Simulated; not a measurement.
# How the atoms sit in KCdF₃

KCdF₃ in the trigonal space group R3̄c; a = 6.179 Å and c = 14.764 Å. This is the relaxed structure, by PBEsol.

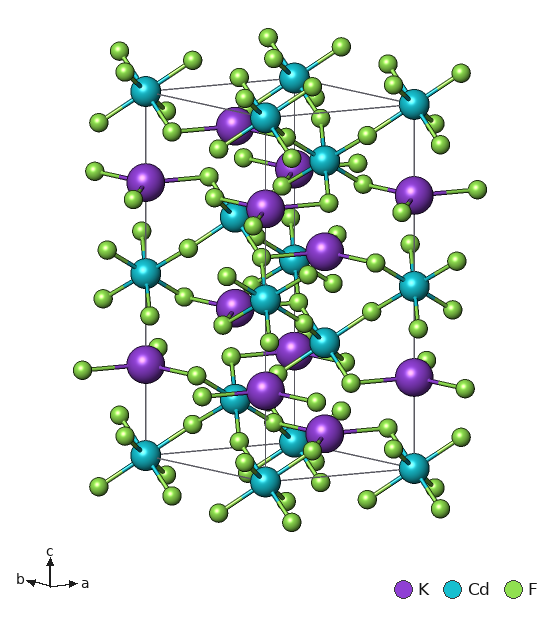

Thin lines mark the conventional cell. Atoms beyond the cell are drawn where they complete the neighbours of those inside.

## Read from the plot

1. How many F atoms surround each K, and how are they arranged?
2. By how many F atoms is Cd surrounded, and in which shape?
3. And seen from F: to which atoms is it bound?

## Answers

1. Three F, in a flat triangle, 2.63 Å away.
2. Six F, at the corners of an octahedron, 2.22 Å away.
3. To two Cd and one K.

Whether KCdF₃ takes this structure at room conditions isn't tested here.

Run time: 30 s on 4 threads of Arm Neoverse V1, shared host (cell relaxation, PBEsol, KCdF3, 10 atoms, k-mesh 6×6×6, cutoff 420 eV).
